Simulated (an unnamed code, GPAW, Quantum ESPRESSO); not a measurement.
# Bilayer T-ZrS2: surface electronic structure, part 2 of 8

Aim: the bands that angle-resolved photoemission would see on bilayer T-ZrS2, and the vacuum level.

unnamed code, Quantum ESPRESSO 7.5 and GPAW 26.7.0; DFT, PBEsol, plane-wave PAW, default files, scalar-relativistic (the session's first sound run).

So far, gap on the k-mesh (eV): step 2 (the crystal that the slab is cut from) 0.722.

## Step 4: Layer-resolved bands, DOS and potential

This is the main run. States are solved along the surface zone's path and weighed by where they lie along the normal, since photoemission sees the top layers.

File input.yaml:

```yaml
crystal:
  lattice:
    - [3.6299990409, -3.0e-10, 0.0]
    - [-1.8149995202, 3.1436713853, 0.0]
    - [0.0, 0.0, 23.76564]
  atoms:
    - { symbol: S, position: [0.3333333333, 0.6666666667, 0.6775613336] }
    - { symbol: Zr, position: [0.0, 0.0, 0.6168457984] }
    - { symbol: S, position: [0.6666666667, 0.3333333333, 0.5561291409] }
    - { symbol: S, position: [0.3333333333, 0.6666666667, 0.4438708591] }
    - { symbol: Zr, position: [0.0, 0.0, 0.3831542016] }
    - { symbol: S, position: [0.6666666667, 0.3333333333, 0.3224386664] }
kpoints:
  mp_grid: { grid: [12, 12, 1] }
scf:
  occupations: { method: fermi_dirac, width: 0.02 }
  n_extra_bands: 9
hamiltonian:
  xc: pbesol
  pseudopotentials: { kind: paw }
output:
  forces: true
  write_potential: true
  volumetric_format: []
  efg: { contact_densities: true }
  dos:
    projected: true
    de: 0.05
    e_range: [-30, 12]
    method: { smearing: { sigma: 0.12, scheme: gaussian } }
  eigenstates:
    kpoints:
      - [0.33333333, 0.33333333, 0.0]
      - [0.31666667, 0.31666667, 0.0]
      - [0.3, 0.3, 0.0]
      - [0.28333333, 0.28333333, 0.0]
      - [0.26666667, 0.26666667, 0.0]
      - [0.25, 0.25, 0.0]
      # [... 40 more points ...]
      - [0.36666667, 0.26666667, 0.0]
      - [0.35, 0.3, 0.0]
    e_range: [-8.0, 6.0]
    unfold:
      supercell_matrix: [[1, 0, 0], [0, 1, 0], [0, 0, 1]]
      layers:
        axis: 3
        edges: [0.154128, 0.413512, 0.413612, 0.586387, 0.586487, 0.845872]
```

The run is started by

```sh
dft run input.yaml --threads 8 --pin off --max-ram 14336MiB --backend cpu --events-out ev --progress --plain --runs-dir out
```

Numbers of over 12 decimals in the logs are rounded to 6 here.

Output:

```text
[...]
Crystal: 6 atoms, lattice volume = 271.202 Å³
Basis set: ecut = 420 eV, 5215 PW (Γ), exchange–correlation on 50×50×320 points (8 copies of the dense FFT grid, shifted against one another)
Bands: 33, of which v1, the nominal top of the filled ones, is band 24 counted from 1 (23 counted from 0)
Symmetry: 12 space group operations
[...]
k-points: 19 of 144
[...]
SCF iter   1: F=—  HF=-11806.260273 eV  |F-HF|=—  |Δ(HF+E_count)|=         —  Δρ=3.89e-3  dr2=1.01e-1  ethr=1.77e-3  ⟨swp⟩=7.7  Hψ=3110  notcnv=0  defer=2
[...]
SCF iter   9: F=-11806.246812 eV  HF=-11806.246812 eV  |F-HF|=1.34e-8  |Δ(HF+E_count)|=   1.10e-8  Δρ=1.43e-6  dr2=1.66e-8  ethr=2.08e-10  ⟨swp⟩=9.0  Hψ=3919  notcnv=0
SCF 1 converged in 9 iterations: F = -11806.246812 eV  dr2 = 1.66e-8
[...]
SCF converged after 9 iterations
Free energy (F): -11806.246812 eV
[...]
Internal energy: -11806.246812 eV  (E = F + TS)
E sigma→0 (E₀):  -11806.246812 eV
Fermi energy:    0.783075 eV
[...]
--- Forces (eV/Å), atoms counted from 1 ---
  atom   1  S      0.00000000    -0.00000000     0.07609725
  atom   2  Zr    -0.00000000     0.00000000     0.08240836
  atom   3  S     -0.00000000     0.00000000     0.00689949
  atom   4  S      0.00000000    -0.00000000    -0.00689949
  atom   5  Zr     0.00000000    -0.00000000    -0.08240836
  atom   6  S     -0.00000000     0.00000000    -0.07609725
  max |Σ_I F_I| component: 1.82e-17 eV/Å
[...]
atom   1  S  V_zz =    -0.371044   η = 0.0000   by run symmetry: allowed
            electrostatic potential = -1626.926641 V   contact ρ = 19700.989879 e/Å³
  atom   2  Zr V_zz =    -1.371246   η = 0.0000   by run symmetry: allowed
            electrostatic potential = -5913.357950 V   contact ρ = 489715.063593 e/Å³
  atom   3  S  V_zz =    +0.197290   η = 0.0000   by run symmetry: allowed
            electrostatic potential = -1626.840704 V   contact ρ = 19701.332047 e/Å³
  atom   4  S  V_zz =    +0.197290   η = 0.0000   by run symmetry: allowed
            electrostatic potential = -1626.840704 V   contact ρ = 19701.332047 e/Å³
  atom   5  Zr V_zz =    -1.371246   η = 0.0000   by run symmetry: allowed
            electrostatic potential = -5913.357950 V   contact ρ = 489715.063593 e/Å³
  atom   6  S  V_zz =    -0.371044   η = 0.0000   by run symmetry: allowed
            electrostatic potential = -1626.926641 V   contact ρ = 19700.989879 e/Å³
--- Band table (eV; the first three rows and the last of 19) ---
  k-point 0: bands = [... 20 lower, 0.1687, 0.1687, 0.3055, 0.3055, 1.8771, 1.8771, 1.9140, 1.9140, ... 5 higher]
  k-point 1: bands = [... 20 lower, -0.1812, -0.0585, 0.0986, 0.1584, 1.9423, 1.9961, 2.1397, 2.1814, ... 5 higher]
  k-point 2: bands = [... 20 lower, -0.4515, -0.4205, -0.2745, 0.1668, 1.8774, 1.9223, 2.6650, 2.6735, ... 5 higher]
  k-point 18: bands = [... 20 lower, -1.6051, -1.4888, -1.4888, -1.1333, 2.6087, 2.6988, 3.3268, 3.3268, ... 5 higher]
```

The job ended after 3.4 s (8 threads of AMD EPYC 9B14 (Zen 4), shared host; peak memory 1 GiB).

Numbers from this step:

| Quantity | Value |
| --- | --- |
| free energy | -11806.2468 eV |
| Fermi energy | 0.7831 eV |
| gap on the k-mesh | 0.9656 eV |
| share of occupied states in no projected shell | 0.0062 of the occupied states in the window |
| ionisation potential, upper face | 6.356 eV |
| upper vacuum level less the lowest empty level (Kohn–Sham affinity) | 5.391 eV |
| ionisation potential, lower face | 6.356 eV |

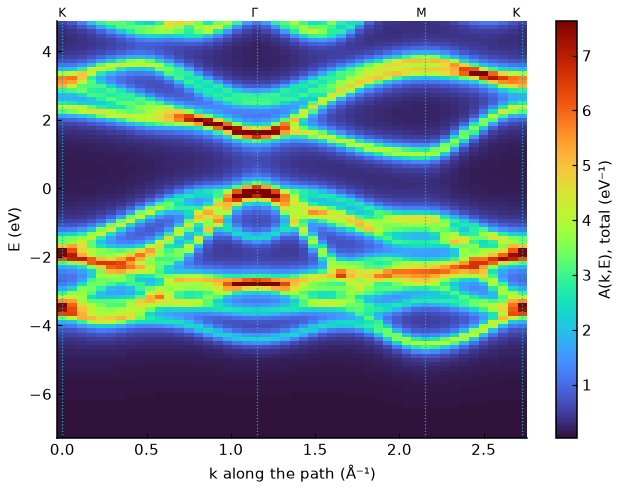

A(k,E), total over k along the path and E. Zero: valence-band maximum.

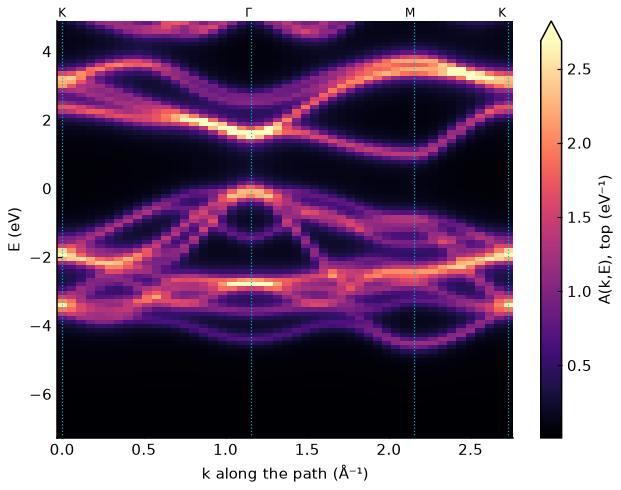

A(k,E), top over k along the path and E. Zero: valence-band maximum.

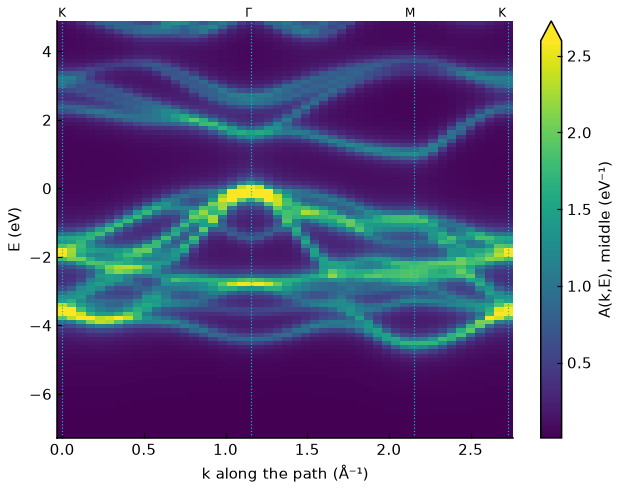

A(k,E), middle over k along the path and E. Zero: valence-band maximum.

Peaks of A(k,E) at the labelled points: for each region the eleven nearest the zero at most, each over 6 % of that point's highest, and the highest may be left out; weight and spread sum the levels within three half widths or 0.3 eV, so near peaks share levels. Peaks of the spectral function, the first 40 of 64 rows:

| point | weight on | E (eV) | A (1/eV) | weight near the peak | rms spread of levels (eV) |
| --- | --- | --- | --- | --- | --- |
| K | total | -3.44 | 7.692 | 6 | 0.176 |
| K | total | -1.92 | 8.049 | 5 | 0.097 |
| K | total | -1.48 | 3.396 | 4 | 0.177 |
| K | total | 2.36 | 4.242 | 2 | 0.045 |
| K | total | 3.04 | 5.797 | 4 | 0.117 |
| K | total | 3.22 | 5.726 | 4 | 0.117 |
| K | top | -3.4 | 2.667 | 1.763 | 0.155 |
| K | top | -1.94 | 2.744 | 1.694 | 0.096 |
| K | top | 2.36 | 1.71 | 0.806 | 0.045 |
| K | top | 3.04 | 2.354 | 1.626 | 0.117 |
| K | top | 3.22 | 2.324 | 1.626 | 0.117 |
| K | middle | -3.62 | 3.837 | 2.122 | 0.082 |
| K | middle | -1.84 | 2.739 | 2.138 | 0.209 |
| K | middle | -1.46 | 1.552 | 1.643 | 0.187 |
| K | middle | 2.36 | 0.82 | 0.386 | 0.045 |
| K | middle | 3.04 | 1.085 | 0.747 | 0.117 |
| K | middle | 3.24 | 1.075 | 0.747 | 0.117 |
| Γ | total | -4.4 | 2.283 | 1 | 0 |
| Γ | total | -3.58 | 2.51 | 1 | 0 |
| Γ | total | -2.76 | 8.484 | 4 | 0.021 |
| Γ | total | -1.44 | 2.403 | 1 | 0 |
| Γ | total | -0.1 | 8.177 | 5 | 0.094 |
| Γ | total | 1.6 | 8.548 | 4 | 0.018 |
| Γ | total | 2.52 | 3.14 | 2 | 0.109 |
| Γ | total | 2.68 | 3.078 | 2 | 0.109 |
| Γ | top | -4.4 | 0.711 | 0.307 | 0 |
| Γ | top | -3.58 | 0.977 | 0.399 | 0 |
| Γ | top | -2.76 | 2.942 | 1.386 | 0.021 |
| Γ | top | -1.44 | 0.814 | 0.341 | 0 |
| Γ | top | -0.12 | 2.275 | 1.393 | 0.095 |
| Γ | top | 1.6 | 3.482 | 1.639 | 0.018 |
| Γ | top | 2.5 | 1.052 | 0.638 | 0.109 |
| Γ | middle | -4.4 | 0.86 | 0.385 | 0 |
| Γ | middle | -3.58 | 0.555 | 0.202 | 0 |
| Γ | middle | -2.76 | 2.595 | 1.224 | 0.021 |
| Γ | middle | -1.44 | 0.773 | 0.317 | 0 |
| Γ | middle | -0.1 | 3.626 | 2.213 | 0.092 |
| Γ | middle | 1.6 | 1.576 | 0.718 | 0.018 |
| Γ | middle | 2.68 | 1.149 | 0.723 | 0.108 |
| M | total | -4.54 | 4.027 | 2 | 0.043 |

The DOS has structure finer than the step of the table below, so its rows give means over 2.5 eV, whole bins alone (the curve runs from -28.8 to 4.60 eV). Peaks (eV: height): total -26.80: 39.0, -11.30: 11.0, -2.50: 10.7, 3.60: 8.64; S 3p -3.40: 5.98, -2.50: 7.03, -2.10: 6.56, -1.20: 6.21; S 3s -11.30: 9.57; Zr 4d -3.40: 1.93, -2.50: 3.29, 1.80: 3.90, 3.60: 7.22; Zr 5s -12.30: 0.518, -12.00: 0.536, -3.90: 0.287, 3.60: 0.296.

* holds the states left over by the projection beside any projected weight of its own. Table of DOS by E, zero at the valence-band maximum; means over each step; values in states/eV/cell:

| E (eV) | total | S 3p | S 3s | Zr 4d | Zr 5s | Zr 5p* | Zr 4p |
| --- | --- | --- | --- | --- | --- | --- | --- |
| -27.5 | 4.80 | 0.0709 | 0.0250 | 0.00662 | 0.00713 | 0 | 4.69 |
| -25.0 | 0 | 0 | 0 | 0 | 0 | 0 | 0 |
| -22.5 | 0 | 0 | 0 | 0 | 0 | 0 | 0 |
| -20.0 | 0 | 0 | 0 | 0 | 0 | 0 | 0 |
| -17.5 | 0 | 0 | 0 | 0 | 0 | 0 | 0 |
| -15.0 | 0 | 0 | 0 | 0 | 0 | 0 | 0 |
| -12.5 | 2.67 | 0.0277 | 2.11 | 0.269 | 0.231 | 0.0316 | 0 |
| -10.0 | 0.533 | 0.00472 | 0.479 | 0.0312 | 0.00710 | 0.0107 | 0 |
| -7.5 | 0 | 0 | 0 | 0 | 0 | 0 | 0 |
| -5.0 | 1.17 | 0.777 | 0.0189 | 0.280 | 0.0802 | 0.0131 | 0 |
| -2.5 | 6.47 | 4.63 | 0.147 | 1.46 | 0.112 | 0.120 | 0 |
| 0.0 | 2.19 | 1.79 | 0.0234 | 0.316 | 0.00897 | 0.0475 | 0 |
| 2.5 | 4.45 | 0.809 | 0.0238 | 3.42 | 0.0573 | 0.136 | 0 |

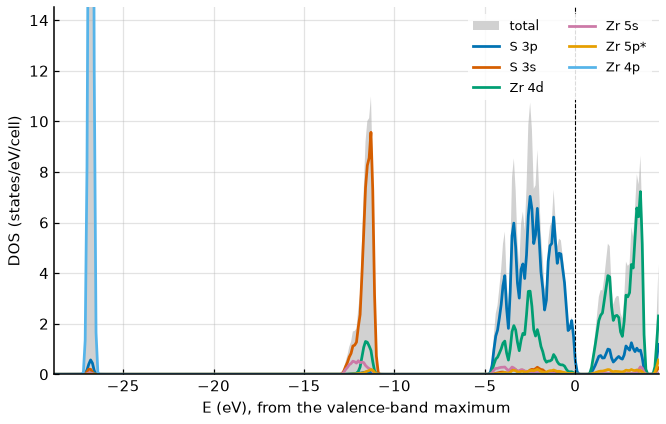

DOS, plotted against E. The peaks of deep states run off the scale.

Simulated valence spectra by photon energy, shown to 13 eV, since a deeper line would dwarf them at some energies; the 100 % can be that line's tail at the edge; this run's widths, added to any smearing of the DOS itself: Gaussian 0.6 eV, Lorentzian 0.2 eV plus 0.08 an eV of depth. Table of intensity by binding energy, zero at the valence-band maximum; values in % of the maximum within 13 eV:

| binding energy (eV) | 21.2 eV | 40.8 eV | 1253.6 eV | 1486.7 eV | 5414.7 eV |
| --- | --- | --- | --- | --- | --- |
| 0 | 12.5 | 12.9 | 15.2 | 13.5 | 5.29 |
| 2 | 79.9 | 80.3 | 78.9 | 70.1 | 27.4 |
| 4 | 46.4 | 45.5 | 45.7 | 40.8 | 17.6 |
| 6 | 2.42 | 3.39 | 4.40 | 4.18 | 3.01 |
| 8 | 0.754 | 2.70 | 4.95 | 4.91 | 4.59 |
| 10 | 0.376 | 8.67 | 19.2 | 19.3 | 19.2 |
| 12 | - | 32.9 | 76.3 | 76.4 | 77.1 |

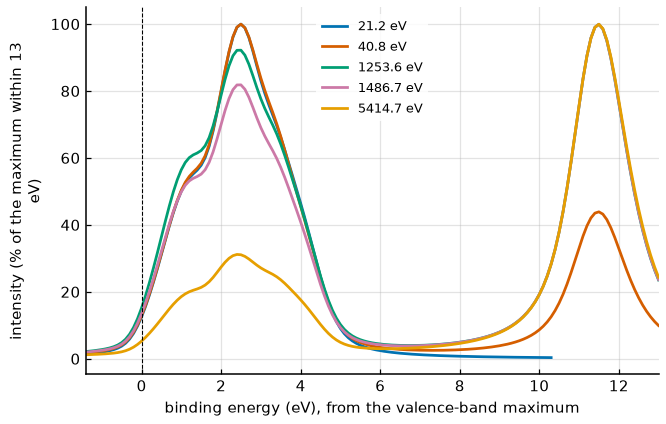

Intensity against binding energy.

Maxima picked by a test of local sharpness, so broad peaks and shoulders can be missing; peaks within 0.45 eV of a curve's cut are left out. Valence peaks, by row:

| photon energy (eV) | binding energy (eV) | height (% of the maximum within 13 eV) | main shell | its share (%) |
| --- | --- | --- | --- | --- |
| 21.2 | 2.472 | 100 | Zr 4d | 64.82 |
| 40.8 | 26.77 | 134.2 | Zr 4p | 99.43 |
| 40.8 | 11.47 | 43.93 | S 3s | 69.91 |
| 40.8 | 2.472 | 100 | Zr 4d | 62.19 |
| 1254 | 26.77 | 228.7 | Zr 4p | 99.43 |
| 1254 | 11.47 | 100 | S 3s | 89.5 |
| 1254 | 2.472 | 92.38 | S 3p | 51.09 |
| 1487 | 26.77 | 237.5 | Zr 4p | 99.48 |
| 1487 | 11.47 | 100 | S 3s | 90.25 |
| 1487 | 2.472 | 82 | S 3p | 50.19 |
| 5415 | 26.77 | 251.2 | Zr 4p | 99.62 |
| 5415 | 11.47 | 100 | S 3s | 93.72 |
| 5415 | 2.422 | 31.2 | S 3p | 43.17 |

From the valence-band maximum. Table of planar mean, electrostatic potential by z:

| z (Å) | planar mean, electrostatic potential (eV) |
| --- | --- |
| 0 | 6.36 |
| 2 | 6.36 |
| 4 | 6.36 |
| 6 | 6.15 |
| 8 | -5.75 |
| 10 | -5.84 |
| 12 | 5.10 |
| 14 | -6.85 |
| 16 | -5.23 |
| 18 | 6.26 |
| 20 | 6.36 |
| 22 | 6.36 |

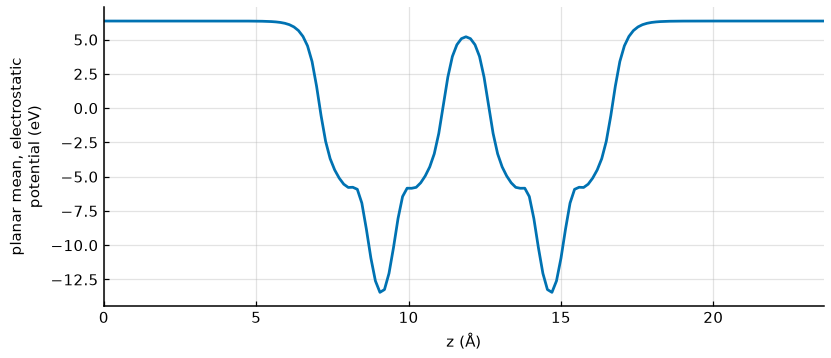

Planar mean, electrostatic potential, plotted against z.

The intensity has structure finer than the step of the table below, so its rows give means over 2 eV, whole bins alone (the curve runs from -28.8 to 1.40 eV). Peaks (eV: height): S K-beta -2.3: 99.9; S K-beta, E along x -2.5: 102; S K-beta, E along y -2.5: 102; S K-beta, E along z -2.1: 106; S L2,3 -11.5: 99.6.

Shapes are the site's partial DOS without matrix elements, which overweights lines from ligand s bands. Intensity against emission energy less the core level's binding energy, zero at the valence-band maximum; means over each step; values in % of the unpolarised maximum:

| emission energy less the core level's binding energy (eV) | S K-beta | S K-beta, E along x | S K-beta, E along y | S K-beta, E along z | S L2,3 | Zr L-beta2 |
| --- | --- | --- | --- | --- | --- | --- |
| -26 | 0.761 | 0.791 | 0.791 | 0.701 | 0.500 | 0.562 |
| -24 | 0.301 | 0.311 | 0.311 | 0.282 | 0.278 | 0.526 |
| -22 | 0.204 | 0.208 | 0.208 | 0.198 | 0.312 | 0.609 |
| -20 | 0.203 | 0.204 | 0.204 | 0.200 | 0.451 | 0.803 |
| -18 | 0.237 | 0.237 | 0.237 | 0.237 | 0.767 | 1.18 |
| -16 | 0.309 | 0.305 | 0.305 | 0.316 | 1.65 | 2.03 |
| -14 | 0.477 | 0.453 | 0.453 | 0.525 | 6.50 | 4.93 |
| -12 | 1.04 | 0.890 | 0.890 | 1.34 | 61.3 | 15.0 |
| -10 | 1.10 | 1.05 | 1.05 | 1.21 | 19.7 | 10.2 |
| -8 | 1.85 | 1.89 | 1.89 | 1.77 | 2.67 | 6.90 |
| -6 | 6.05 | 6.31 | 6.31 | 5.54 | 1.11 | 15.5 |
| -4 | 50.6 | 53.5 | 53.5 | 44.8 | 2.73 | 62.7 |
| -2 | 92.2 | 92.8 | 92.8 | 90.9 | 4.35 | 81.5 |
| 0 | 37.1 | 32.8 | 32.8 | 45.5 | 0.763 | 24.8 |

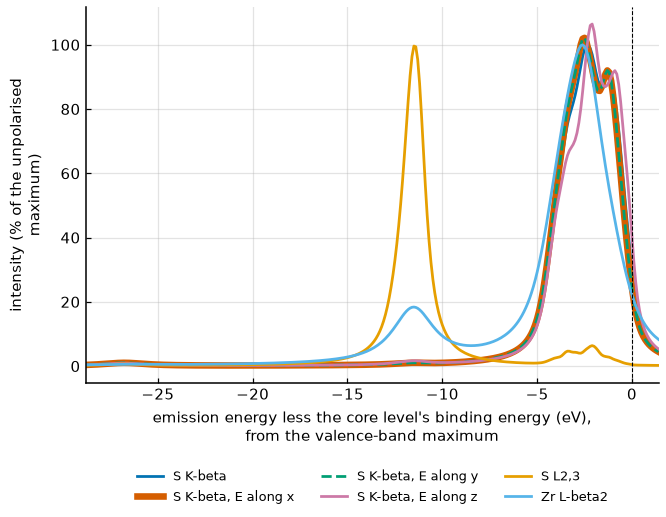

Intensity, plotted against emission energy less the core level's binding energy.

Window up to 4.6 eV. Shell moments, by row:

| element | shell | occupied states an atom | centre of occupied part (eV) | rms width of occupied part (eV) | centre up to the window's top (eV) | rms width up to the window's top (eV) |
| --- | --- | --- | --- | --- | --- | --- |
| S | 3s | 1.747 | -11.09 | 2.724 | -10.86 | 3.245 |
| S | 3p | 4.529 | -2.517 | 2.733 | -1.915 | 3.078 |
| Zr | 5s | 0.5523 | -8.406 | 4.919 | -6.857 | 6.015 |
| Zr | 4p | 5.862 | -26.78 | 0.1153 | -26.78 | 0.1153 |
| Zr | 5p* | 0.2683 | -4.028 | 3.811 | -0.8437 | 4.502 |
| Zr | 4d | 2.763 | -3.961 | 3.392 | 0.2993 | 3.892 |

The spectra weight each projected shell by its atomic cross section (Dirac–Hartree–Slater) and angular factor, for unpolarised light with the analyser at 54.7° from the beam. Broadening, on top of any smearing of the DOS itself: a Gaussian of 0.6 eV and a Lorentzian of 0.2 eV plus 0.08 times the binding energy (full widths), Fermi edge at 300 K. Each atom is damped by exp[−depth/(λ cos θ)], θ = 60° from the normal, λ from the universal curve. Curves are cut 10 eV under the photon energy, above any shell that the free atom's threshold puts out of reach, or at the lower edge of the window: 10.3 eV at 21.2 eV, 28.8 eV at 40.8 eV, 28.8 eV at 1253.6 eV, 28.8 eV at 1486.7 eV and 28.8 eV at 5414.7 eV. A star in tables and legends marks shells that hold the states left over by the projection (0.6 % of the filled ones), a stand-in for orbitals that the files don't project on. Dipole terms alone, which is rough above 3 keV; no background, satellites or final-state effects.

How the area divides among the shells (%):

| shell | 21.2 eV | 40.8 eV | 1253.6 eV | 1486.7 eV | 5414.7 eV |
| --- | --- | --- | --- | --- | --- |
| S 3s | 0.0 | 9.0 | 17.4 | 17.6 | 20.1 |
| S 3p | 43.1 | 15.3 | 13.7 | 12.0 | 4.3 |
| Zr 4p | 0.0 | 53.1 | 59.2 | 61.7 | 71.6 |
| Zr 4d | 56.8 | 22.3 | 9.0 | 8.0 | 2.6 |

Cross sections used, in Mb an electron:

| shell | 21.2 eV | 40.8 eV | 1253.6 eV | 1486.7 eV | 5414.7 eV |
| --- | --- | --- | --- | --- | --- |
| S 3s | - | 0.21 | 0.0014 | 9.8e-4 | 4.3e-5 |
| S 3p | 1.1 | 0.14 | 4.3e-4 | 2.5e-4 | 3.5e-6 |
| Zr 4p | - | 1.0 | 0.0033 | 0.0024 | 1.1e-4 |
| Zr 4d | 5.5 | 0.79 | 9.3e-4 | 5.6e-4 | 6.9e-6 |

Regions along c: top from 13.9 to 20.1 Å, middle from 9.8 to 13.9 Å.

States with weight above 0.08 nearest the zero at K of the zone, within the window kept, -4.6 to 4.9 eV (levels that the program groups as degenerate share a row):

| E (eV) | weight, total | weight, top | weight, middle |
| --- | --- | --- | --- |
| -3.38 | 2.00 | 0.94 | 0.13 |
| -3.13 | 1.00 | 0.33 | 0.35 |
| -2.01 | 2.00 | 0.75 | 0.49 |
| -1.91 | 1.00 | 0.34 | 0.33 |
| -1.79 | 2.00 | 0.61 | 0.79 |
| -1.44 | 1.00 | 0.24 | 0.53 |
| 2.30 | 1.00 | 0.40 | 0.20 |
| 2.39 | 1.00 | 0.41 | 0.18 |
| 3.02 | 2.00 | 0.81 | 0.37 |
| 3.25 | 2.00 | 0.81 | 0.38 |

States with weight above 0.08 nearest the zero at Γ of the zone, within the window kept, -4.6 to 4.9 eV (levels that the program groups as degenerate share a row):

| E (eV) | weight, total | weight, top | weight, middle |
| --- | --- | --- | --- |
| -2.79 | 2.00 | 0.68 | 0.64 |
| -2.75 | 2.00 | 0.70 | 0.59 |
| -1.44 | 1.00 | 0.34 | 0.32 |
| -0.25 | 1.00 | 0.31 | 0.39 |
| -0.14 | 2.00 | 0.54 | 0.91 |
| 0.00 | 2.00 | 0.54 | 0.91 |
| 1.57 | 2.00 | 0.82 | 0.36 |
| 1.61 | 2.00 | 0.82 | 0.35 |
| 2.48 | 1.00 | 0.34 | 0.31 |
| 2.70 | 1.00 | 0.29 | 0.41 |

States with weight above 0.08 nearest the zero at M of the zone, within the window kept, -4.6 to 4.9 eV (levels that the program groups as degenerate share a row):

| E (eV) | weight, total | weight, top | weight, middle |
| --- | --- | --- | --- |
| -2.63 | 1.00 | 0.27 | 0.45 |
| -2.48 | 1.00 | 0.33 | 0.34 |
| -2.41 | 1.00 | 0.43 | 0.13 |
| -2.22 | 1.00 | 0.17 | 0.65 |
| -1.62 | 1.00 | 0.37 | 0.27 |
| -1.14 | 1.00 | 0.31 | 0.38 |
| -0.89 | 1.00 | 0.27 | 0.45 |
| -0.86 | 1.00 | 0.31 | 0.39 |
| 0.97 | 1.00 | 0.38 | 0.25 |
| 1.06 | 1.00 | 0.31 | 0.38 |

The largest force component on a free atom is 0.082 eV/Å. The relaxation held a dispersion term that this run leaves out, so the two needn't agree; the term doesn't enter the levels.

(Part 2 of 8 ends here.)

[Logs are printed without paths, hosts, clocks, repeated set-up lines and the standing remarks that a program may print on its own settings, such as how far it seeks lower states.]

[Hosts, paths, dates, database ids (printed as entryN), source tags and the programs' standing remarks are cut or masked in the printed files.]

[Maps of the electrostatic potential energy from the unnamed code leave out the sawtooth potential of an applied field or a dipole correction, so their vacuum need not be flat; work functions include it.]
